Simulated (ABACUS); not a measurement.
# Band-structure run of MnSe (part 1 of 3)

- system: MnSe (2 atoms in the cell)
- method: Kohn-Sham DFT of a periodic cell, PBE, spin-orbit coupling, PseudoDojo NC FR 0.4 PBE standard, spin-polarised (ABACUS 3.10.1)

The structure derives from an entry of the Crystallography Open Database.

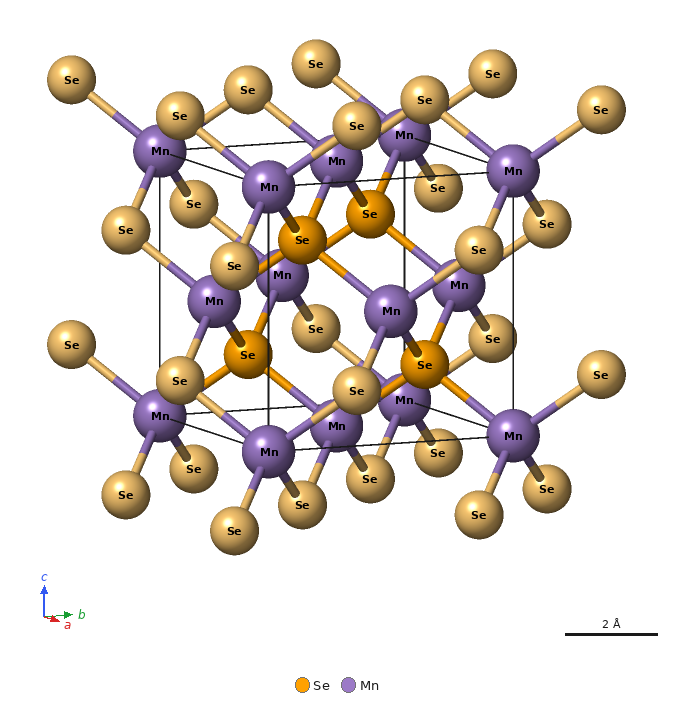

The structure (ball-and-stick view of the cell 4 times as large as that of the calculation, set on its symmetry axes, seen slightly off an axis; neighbours outside the cell are drawn fainter). Near neighbours in the crystal (not all of them lie inside the picture): Se has 4 Mn at 2.52 Å; Mn has 4 Se at 2.52 Å.

**Input**
```python
"""ABACUS run from a structure file: ASE reads it, the script writes STRU, KPT and INPUT."""
import re
import subprocess
from ase.io import read
from ase.units import Bohr

atoms = read("MnSe.xyz")
atoms = atoms[(-atoms.numbers).argsort(kind="stable")]  # ABACUS lists atoms element by element
pseudo = {'Se': 'Se.upf', 'Mn': 'Mn.upf'}
orbital = {'Se': 'Se_confined-atom_7au_2s2p2d.orb', 'Mn': 'Mn_confined-atom_7au_3s2p2d1f.orb'}
magmoms = [[0.0, 0.0, 0.0], [0.0, 0.0, 4.0]]
kmesh = [5, 5, 5]
params = {
    'suffix': 'MnSe',
    'calculation': 'scf',
    'basis_type': 'lcao',
    'pseudo_dir': './',
    'orbital_dir': './',
    'symmetry': -1,
    'dft_functional': 'pbe',
    'ecutwfc': 100,
    'pseudo_rcut': 10,
    'nspin': 4,
    'nbands': 56,
    'ks_solver': 'genelpa',
    'smearing_method': 'fd',
    'smearing_sigma': 0.00367493,
    'scf_thr': 1e-07,
    'scf_nmax': 100,
    'mixing_type': 'broyden',
    'mixing_beta': 0.4,
    'cal_force': 1,
    'cal_stress': 1,
    'noncolin': 0,
    'lspinorb': 1,
    'out_mul': 1,
    'out_chg': 1,
}

symbols = atoms.get_chemical_symbols()
elements = list(dict.fromkeys(symbols))
lines = ["ATOMIC_SPECIES"] + [f"{e} {atoms.get_masses()[symbols.index(e)]:.4f} {pseudo[e]}" for e in elements]
if orbital:
    lines += ["", "NUMERICAL_ORBITAL"] + [orbital[e] for e in elements]
lines += ["", "LATTICE_CONSTANT", f"{1 / Bohr:.10f}", "", "LATTICE_VECTORS"]
lines += [" ".join(f"{x:.10f}" for x in v) for v in atoms.cell]
lines += ["", "ATOMIC_POSITIONS", "Direct"]
for e in elements:
    lines += ["", e, "0.0", str(symbols.count(e))]
    for i, p in enumerate(atoms.get_scaled_positions(wrap=False)):
        if symbols[i] == e:
            mag = "" if magmoms is None else " mag " + " ".join(str(x) for x in (magmoms[i] if isinstance(magmoms[i], list) else [magmoms[i]]))
            lines.append(" ".join(f"{x:.10f}" for x in p) + " 1 1 1" + mag)
open("STRU", "w").write("\n".join(lines) + "\n")
open("KPT", "w").write("K_POINTS\n0\nGamma\n%d %d %d 0 0 0\n" % tuple(kmesh))
open("INPUT", "w").write("INPUT_PARAMETERS\n" + "".join(f"{k:<20s}{v}\n" for k, v in params.items()))

done = subprocess.run(['mpirun', '-np', '4', 'abacus'])
if done.returncode:
    raise SystemExit(done.returncode)
log = open("OUT.MnSe/running_scf.log").read()
print("final energy (eV):", re.findall(r"FINAL_ETOT_IS (\S+)", log))
```

**File MnSe.xyz**
```
2
Lattice="0.0000000000 2.9100000000 2.9100000000 2.9100000000 0.0000000000 2.9100000000 2.9100000000 2.9100000000 0.0000000000" Properties=species:S:1:pos:R:3 pbc="T T T"
Se     4.3650000000      4.3650000000      4.3650000000
Mn     0.0000000000      0.0000000000      0.0000000000
```

**File INPUT**
```
INPUT_PARAMETERS
suffix              MnSe
calculation         scf
basis_type          lcao
pseudo_dir          ./
orbital_dir         ./
symmetry            -1
dft_functional      pbe
ecutwfc             100
pseudo_rcut         10
nspin               4
nbands              56
ks_solver           genelpa
smearing_method     fd
smearing_sigma      0.00367493
scf_thr             1e-07
scf_nmax            100
mixing_type         broyden
mixing_beta         0.4
cal_force           1
cal_stress          1
noncolin            0
lspinorb            1
out_mul             1
out_chg             1
```

**File STRU**
```
ATOMIC_SPECIES
Se 78.9710 Se.upf
Mn 54.9380 Mn.upf

NUMERICAL_ORBITAL
Se_confined-atom_7au_2s2p2d.orb
Mn_confined-atom_7au_3s2p2d1f.orb

LATTICE_CONSTANT
1.8897261258

LATTICE_VECTORS
0.0000000000 2.9100000000 2.9100000000
2.9100000000 0.0000000000 2.9100000000
2.9100000000 2.9100000000 0.0000000000

ATOMIC_POSITIONS
Direct

Se
0.0
1
0.7500000000 0.7500000000 0.7500000000 1 1 1 mag 0.0 0.0 0.0

Mn
0.0
1
0.0000000000 0.0000000000 -0.0000000000 1 1 1 mag 0.0 0.0 4.0
```

**File KPT**
```
K_POINTS
0
Gamma
5 5 5 0 0 0
```

Run as:
```bash
OMP_NUM_THREADS=1 python run_abacus.py > log
```

**The program's output**
```
ABACUS v3.10.1

               Atomic-orbital Based Ab-initio Computation at UStc

 ------------------------------------------------------------------------------------

 READING GENERAL INFORMATION
                           global_out_dir = OUT.MnSe/
                           global_in_card = INPUT
                               pseudo_dir = ./
                              orbital_dir = ./
                                    DSIZE = 4
                                    GSIZE = 1

 READING UNITCELL INFORMATION
                                    ntype = 2
                  lattice constant (Bohr) = 1.88973
              lattice constant (Angstrom) = 1

 READING ATOM TYPE 1
                               atom label = Se
                      L=0, number of zeta = 2
                      L=1, number of zeta = 2
                      L=2, number of zeta = 2
             number of atom for this type = 1
               magnetization of element 1 = [ 0, 0, 0 ]

 READING ATOM TYPE 2
                               atom label = Mn
                      L=0, number of zeta = 3
                      L=1, number of zeta = 2
                      L=2, number of zeta = 2
                      L=3, number of zeta = 1
             number of atom for this type = 1
               magnetization of element 2 = [ 0, 0, 4 ]

                        TOTAL ATOM NUMBER = 2
DIRECT COORDINATES
    atom                   x                   y                   z     mag                  vx                  vy                  vz
taud_Se1            0.7500000000        0.7500000000        0.7500000000  0.0000        0.0000000000        0.0000000000        0.0000000000
taud_Mn1            0.0000000000        0.0000000000        0.0000000000  4.0000        0.0000000000        0.0000000000        0.0000000000

                          Volume (Bohr^3) = 332.587
                             Volume (A^3) = 49.2843

 Lattice vectors: (Cartesian coordinate: in unit of a_0)
                   +0               +2.91               +2.91
                +2.91                  +0               +2.91
                +2.91               +2.91                  +0
 Reciprocal vectors: (Cartesian coordinate: in unit of 2 pi/a_0)
            -0.171821           +0.171821           +0.171821
            +0.171821           -0.171821           +0.171821
            +0.171821           +0.171821           -0.171821
 The esolver type has been set to : ksdft_lcao

                PAO radial cut off (Bohr) = 10

 Read in pseudopotential file is Se.upf
                     pseudopotential type = NC
          exchange-correlation functional = PBE
                 nonlocal core correction = 1
                        valence electrons = 16
                                     lmax = 2
                           number of zeta = 5
                     number of projectors = 10
                           L of projector = 0
                           L of projector = 0
                           L of projector = 1
                           L of projector = 1
                           L of projector = 1
                           L of projector = 1
                           L of projector = 2
                           L of projector = 2
                           L of projector = 2
                           L of projector = 2
                PAO radial cut off (Bohr) = 10

 Read in pseudopotential file is Mn.upf
                     pseudopotential type = NC
          exchange-correlation functional = PBE
                 nonlocal core correction = 1
                        valence electrons = 15
                                     lmax = 2
                           number of zeta = 6
                     number of projectors = 10
                           L of projector = 0
                           L of projector = 0
                           L of projector = 1
                           L of projector = 1
                           L of projector = 1
                           L of projector = 1
                           L of projector = 2
                           L of projector = 2
                           L of projector = 2
                           L of projector = 2
     initial pseudo atomic orbital number = 38

 SETUP THE ELECTRONS NUMBER
            electron number of element Se = 16
      total electron number of element Se = 16
            electron number of element Mn = 15
      total electron number of element Mn = 15
            AUTOSET number of electrons:  = 31
                           occupied bands = 31
                                   NLOCAL = 88
                                   NBANDS = 56
                                   NBANDS = 56
                                   NLOCAL = 88

%%%%%%%%%%%%%%%%%%%%%%%%%%%%%%%%%%%%%%%%%%%%%%%%%%%%%%%%%%%%%%%%%%%%%%%%%%%%%%%%%%%%%%%%%%%%%%%%%%%%%%%%%%
 Warning: the number of valence electrons in pseudopotential > 6 for Se: [Ar] 3d10 4s2 4p4
 Warning: the number of valence electrons in pseudopotential > 7 for Mn: [Ar] 3d5 4s2
 Pseudopotentials with additional electrons can yield (more) accurate outcomes, but may be less efficient.
 If you're confident that your chosen pseudopotential is appropriate, you can safely ignore this warning.
%%%%%%%%%%%%%%%%%%%%%%%%%%%%%%%%%%%%%%%%%%%%%%%%%%%%%%%%%%%%%%%%%%%%%%%%%%%%%%%%%%%%%%%%%%%%%%%%%%%%%%%%%%

 SETUP THE PLANE WAVE BASIS
 energy cutoff for charge/potential (unit:Ry) = 400
            fft grid for charge/potential = [ 50, 50, 50 ]
                        fft grid division = [ 5, 5, 5 ]
        big fft grid for charge/potential = [ 10, 10, 10 ]
                                     nbxx = 300
                                     nrxx = 37500

 SETUP PLANE WAVES FOR CHARGE/POTENTIAL
                    number of plane waves = 44975
                         number of sticks = 1663

 PARALLEL PW FOR CHARGE/POTENTIAL
     PROC   COLUMNS(POT)             PW
        1            416          11245
        2            416          11245
        3            415          11242
        4            416          11243
 --------------- sum -------------------
        4           1663          44975
                            number of |g| = 410
                                  max |g| = 36.1356
                                  min |g| = 0.0885677

----------- Double Check Mixing Parameters Begin ------------
mixing_type: broyden
mixing_beta: 0.4
mixing_gg0: 1
mixing_gg0_min: 0.1
mixing_beta_mag: 1.6
mixing_gg0_mag: 0
mixing_ndim: 8
----------- Double Check Mixing Parameters End ------------

 SETUP K-POINTS
                                    nspin = 4
                   Input type of k points = Monkhorst-Pack(Gamma)
                                   nkstot = 125
K-POINTS DIRECT COORDINATES
 KPOINTS    DIRECT_X    DIRECT_Y    DIRECT_Z  WEIGHT
       1  0.00000000  0.00000000  0.00000000  0.0080
       2  0.20000000  0.00000000  0.00000000  0.0080
       3  0.40000000  0.00000000  0.00000000  0.0080
       4  0.60000000  0.00000000  0.00000000  0.0080
       5  0.80000000  0.00000000  0.00000000  0.0080
       6  0.00000000  0.20000000  0.00000000  0.0080
       7  0.20000000  0.20000000  0.00000000  0.0080
       8  0.40000000  0.20000000  0.00000000  0.0080
       9  0.60000000  0.20000000  0.00000000  0.0080
      10  0.80000000  0.20000000  0.00000000  0.0080
      11  0.00000000  0.40000000  0.00000000  0.0080
      12  0.20000000  0.40000000  0.00000000  0.0080
      13  0.40000000  0.40000000  0.00000000  0.0080
      14  0.60000000  0.40000000  0.00000000  0.0080
      15  0.80000000  0.40000000  0.00000000  0.0080
      16  0.00000000  0.60000000  0.00000000  0.0080
      17  0.20000000  0.60000000  0.00000000  0.0080
      18  0.40000000  0.60000000  0.00000000  0.0080
      19  0.60000000  0.60000000  0.00000000  0.0080
      20  0.80000000  0.60000000  0.00000000  0.0080
      21  0.00000000  0.80000000  0.00000000  0.0080
      22  0.20000000  0.80000000  0.00000000  0.0080
      23  0.40000000  0.80000000  0.00000000  0.0080
      24  0.60000000  0.80000000  0.00000000  0.0080
      25  0.80000000  0.80000000  0.00000000  0.0080
      26  0.00000000  0.00000000  0.20000000  0.0080
      27  0.20000000  0.00000000  0.20000000  0.0080
      28  0.40000000  0.00000000  0.20000000  0.0080
      29  0.60000000  0.00000000  0.20000000  0.0080
      30  0.80000000  0.00000000  0.20000000  0.0080
[... 95 further k points ...]

           k-point number in this process = 125
       minimum distributed K point number = 125

[... K-POINTS CARTESIAN COORDINATES: 125 rows ...]

[... K-POINTS DIRECT COORDINATES: 125 rows ...]

 SETUP PLANE WAVES FOR WAVE FUNCTIONS
     energy cutoff for wavefunc (unit:Ry) = 100
              fft grid for wave functions = [ 50, 50, 50 ]
                    number of plane waves = 7391
                         number of sticks = 499

 PARALLEL PW FOR WAVE FUNCTIONS
     PROC   COLUMNS(POT)             PW
        1            125           1849
        2            125           1849
        3            124           1845
        4            125           1848
 --------------- sum -------------------
        4            499           7391

 SET NONLOCAL PSEUDOPOTENTIAL PROJECTORS
 SET NONLOCAL PSEUDOPOTENTIAL PROJECTORS
 max number of nonlocal projetors among all species is 10

 -------------------------------------------
 SELF-CONSISTENT
 -------------------------------------------

 SETUP SEARCHING RADIUS FOR PROGRAM TO SEARCH ADJACENT ATOMS
                  longest orb rcut (Bohr) = 7
   longest nonlocal projector rcut (Bohr) = 1.94
                     search radius (Bohr) = 17.9
              searching radius is (Bohr)) = 17.9
         searching radius unit is (Bohr)) = 1.89
                         PeriodicBoundary = 1
                        Radius(unit:lat0) = 9.46
                                   glayer = [ 4, 4, 4 ]
                             glayer_minus = [ 3, 3, 3 ]

Find the coordinate range of the input atom(unit:lat0).
                                  min_tau = [ -17.5, -17.5, -17.5 ]
                                  max_tau = [ 21.8, 21.8, 21.8 ]
                                BoxNumber = [ 7, 7, 7 ]

 SETUP EXTENDED REAL SPACE GRID FOR GRID INTEGRATION
                          real space grid = [ 50, 50, 50 ]
                 big cell numbers in grid = [ 10, 10, 10 ]
             meshcell numbers in big cell = [ 5, 5, 5 ]
                        extended fft grid = [ 12, 12, 12 ]
                dimension of extened grid = [ 35, 35, 35 ]
                            UnitCellTotal = 125
              Atom number in sub-FFT-grid = 2
    Local orbitals number in sub-FFT-grid = 88
                                ParaV.nnr = 81208
                                 init_chg = atomic

 LCAO ALGORITHM --------------- ION=   1  ELEC=   1--------------------------------
total magnetism (Bohr mag/cell)	-2.26809e-17	1.35296e-16	4.64951
       absolute magnetism (Bohr mag/cell) = 4.64953

 Density error is 0.0730828842394
----------------------------------------------------------
     Energy           Rydberg                 eV
----------------------------------------------------------
 E_KohnSham     -460.2579832963      -6262.1311228189
 E_Harris       -456.4202206977      -6209.9156839060
 E_Fermi        0.5684001138         7.7334802916
```
